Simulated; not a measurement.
**Geometry relaxation, with input and output: SiH₄**

The run: geometry relaxation of SiH₄. Method and program: RKS PBE0-D4/def2-TZVP.

Figures and captions count atoms from 1; the log counts them from 0 in places.

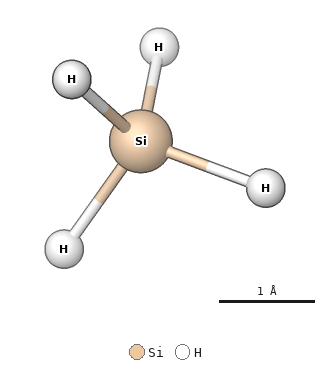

**Figure 1.** The structure as given in the input (ball-and-stick view, seen at a tilt). Bond lengths as drawn: H–Si 1.48 to 1.49 Å.

Summary:

- outcome: converged
- total energy: −7939.1200 eV
- mean-field energy: −7939.0854 eV
- dispersion energy: −0.0346 eV
- SCF solution under orbital rotations: stable
- largest force (length of the vector) at the end: under 0.001 eV/Å
- dipole moment: 0.00 D
- hardware: 8 threads of Intel Xeon, 31 GiB of memory available, shared host
- wall time: 0.55 s (CPU time 2.3 s)
- peak memory: 0.5 GiB

Input:
```yaml
crystal:
  periodic: [false, false, false]
  atoms:
    - {symbol: Si, position_ang: [1.861171, -0.858455, 0.936059]}
    - {symbol: H, position_ang: [1.115949, 0.362775, 0.533793]}
    - {symbol: H, position_ang: [3.167251, -0.882901, 0.229698]}
    - {symbol: H, position_ang: [2.096033, -0.821144, 2.401939]}
    - {symbol: H, position_ang: [1.076260, -2.065492, 0.583277]}
basis:
  gaussian: {orbitals: def2-TZVP}
hamiltonian: {xc: pbe0, dispersion: d4}
relax: {f_tol: 0.005, max_steps: 200}
```

Launched with:
```bash
dft run in.yaml --threads 8 --pin off --events-out ev --progress --plain --max-ram 19148MiB
```

What the program printed:
```
Functional definition: PBE0
  name "PBE0"
  cite "Adamo & Barone, J. Chem. Phys. 110, 6158 (1999) doi:10.1063/1.478522"
  cite "Perdew, Burke & Ernzerhof, Phys. Rev. Lett. 77, 3865 (1996) doi:10.1103/PhysRevLett.77.3865"
  parent pbe
  parameter a = 0.25
  parameter kappa = 0.804
  parameter beta = 0.06672455060314922
  exchange = (1 - a)*pbe_x(kappa = kappa, mu = beta*pi^2/3) + a*exact_x
  correlation = pbe_c(beta = beta)
444 factors; their error is unknown
mean field evaluation 1: about -7938.7872 eV, gradient 8.5e0 eV
mean field evaluation 2: about -7939.0060 eV, gradient 3.9e0 eV
mean field evaluation 4: about -7939.0507 eV, gradient 8.0e-2 eV
mean field evaluation 8: about -7939.0850 eV, gradient 4.8e-4 eV
mean field -7939.08497771 eV, -291.7559916257 hartree, gradient 1.6e-5 eV, S^2 0.000000; 0 other end points of the search recorded, 0 dependent functions left out
the calculation of the forces begins
reference -7939.08500401 eV, -291.7559925921 hartree; 9, 9 occupied and 52, 52 virtual orbitals, 444 factors
relax step   1: F+E_penalty+E_count = -7939.11955908 eV  Δ(F+E_penalty+E_count) = +0.000e0 eV  max|allowed force component| = 1.110e-1 eV/Å  Δτ_max = 0.0000 Å  (18 SCF iters, accepted)
these checks for a lower state are left out or cut short: starts, cluster_reference, orbital_swaps, neighbouring_geometries, increment
444 factors; their error is unknown
mean field evaluation 16: about -7939.0854 eV, gradient 2.8e-5 eV
mean field -7939.08537475 eV, -291.7560062168 hartree, gradient 2.8e-5 eV, S^2 0.000000; 0 other end points of the search recorded, 0 dependent functions left out
the calculation of the forces begins
reference -7939.08540105 eV, -291.7560071833 hartree; 9, 9 occupied and 52, 52 virtual orbitals, 444 factors
relax step   2: F+E_penalty+E_count = -7939.11995619 eV  Δ(F+E_penalty+E_count) = -3.971e-4 eV  max|allowed force component| = 1.418e-2 eV/Å  Δτ_max = 0.0066 Å  (20 SCF iters, accepted)
these checks for a lower state are left out or cut short: starts, cluster_reference, orbital_swaps, neighbouring_geometries, increment
444 factors; their error is unknown
mean field -7939.08540053 eV, -291.7560071642 hartree, gradient 4.8e-5 eV, S^2 0.000000; 0 other end points of the search recorded, 0 dependent functions left out
the calculation of the forces begins
reference -7939.08542683 eV, -291.7560081307 hartree; 9, 9 occupied and 52, 52 virtual orbitals, 444 factors
relax step   3: F+E_penalty+E_count = -7939.11998196 eV  Δ(F+E_penalty+E_count) = -2.576e-5 eV  max|allowed force component| = 1.336e-4 eV/Å  Δτ_max = 0.0016 Å  (14 SCF iters, accepted)
444 factors; their error is unknown
mean field evaluation 32: about -7939.0854 eV, gradient 2.9e-5 eV
```

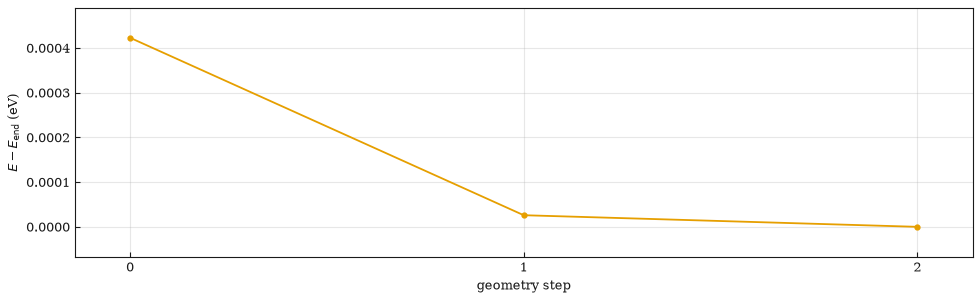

**Figure 2.** Progress of the relaxation, step by step (the first geometry is step 0 here and step 1 in the log). The energy falls by next to nothing (0.0 eV) in 2 geometry steps. Largest force component: 0.11 eV/Å at the start, 0.00013 eV/Å at the end. The largest move after the best rigid fit is that of Si1, 0.006 Å. By element the largest moves are Si 0.006 Å, H 0.005 Å. (Atoms are counted from 1 in the order of the input.)

```
mean field -7939.08540053 eV, -291.7560071642 hartree, gradient 4.8e-5 eV, S^2 0.000000; 1 other end points of the search recorded, 0 dependent functions left out
the calculation of the forces begins
reference -7939.08542683 eV, -291.7560081307 hartree; 9, 9 occupied and 52, 52 virtual orbitals, 444 factors
Total energy: -7939.12000825 eV, -291.7572789745 hartree
Atom 0 at     1.863339    -0.853027     0.936956 Å, force    -0.000035    -0.000053    -0.000016 eV/Å
Atom 1 at     1.111485     0.361426     0.531647 Å, force     0.000134    -0.000015     0.000066 eV/Å
Atom 2 at     3.168123    -0.886556     0.229239 Å, force    -0.000022     0.000099     0.000022 eV/Å
Atom 3 at     2.096103    -0.824744     2.403063 Å, force     0.000007     0.000097    -0.000035 eV/Å
Atom 4 at     1.077613    -2.062316     0.583861 Å, force    -0.000083    -0.000128    -0.000037 eV/Å
Dipole moment:     0.000007     0.000016     0.000003 e Å
```

Trajectory as extended XYZ (Å, eV, eV/Å), 3 frames, from step=1 to step=3:
```
5
Properties=species:S:1:pos:R:3:forces:R:3 step=1 energy=-7939.11956
Si    1.8612   -0.8585    0.9361    0.0394   0.1110   0.0159
H     1.1159    0.3628    0.5338   -0.0102  -0.0331  -0.0040
H     3.1673   -0.8829    0.2297   -0.0057  -0.0245  -0.0015
H     2.0960   -0.8211    2.4019   -0.0052  -0.0245  -0.0023
H     1.0763   -2.0655    0.5833   -0.0183  -0.0289  -0.0081
5
Properties=species:S:1:pos:R:3:forces:R:3 step=2 energy=-7939.11996
Si    1.8636   -0.8524    0.9371    0.0021   0.0096   0.0007
H     1.1101    0.3615    0.5310    0.0097  -0.0055   0.0049
H     3.1684   -0.8876    0.2290   -0.0028   0.0051   0.0024
H     2.0961   -0.8257    2.4035    0.0004   0.0050  -0.0039
H     1.0784   -2.0610    0.5842   -0.0093  -0.0142  -0.0042
5
Properties=species:S:1:pos:R:3:forces:R:3 step=3 energy=-7939.11998
Si    1.8633   -0.8530    0.9370    0.0000  -0.0001   0.0000
H     1.1115    0.3614    0.5316    0.0001   0.0000   0.0001
H     3.1681   -0.8866    0.2292    0.0000   0.0001   0.0000
H     2.0961   -0.8247    2.4031    0.0000   0.0001   0.0000
H     1.0776   -2.0623    0.5839   -0.0001  -0.0001   0.0000
```

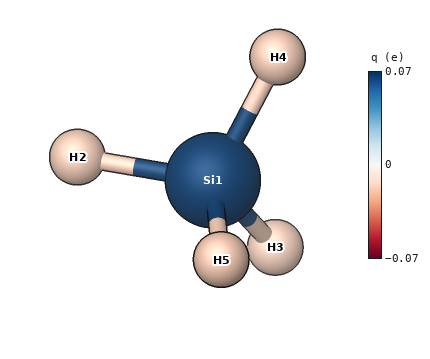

**Figure 3.** Mulliken charges, as the colour of each atom (ball-and-stick view, seen at a tilt; atoms are numbered from 1 in the order of the input; Mulliken charges depend strongly on the basis). By element: Si +0.07 and H −0.02 e.
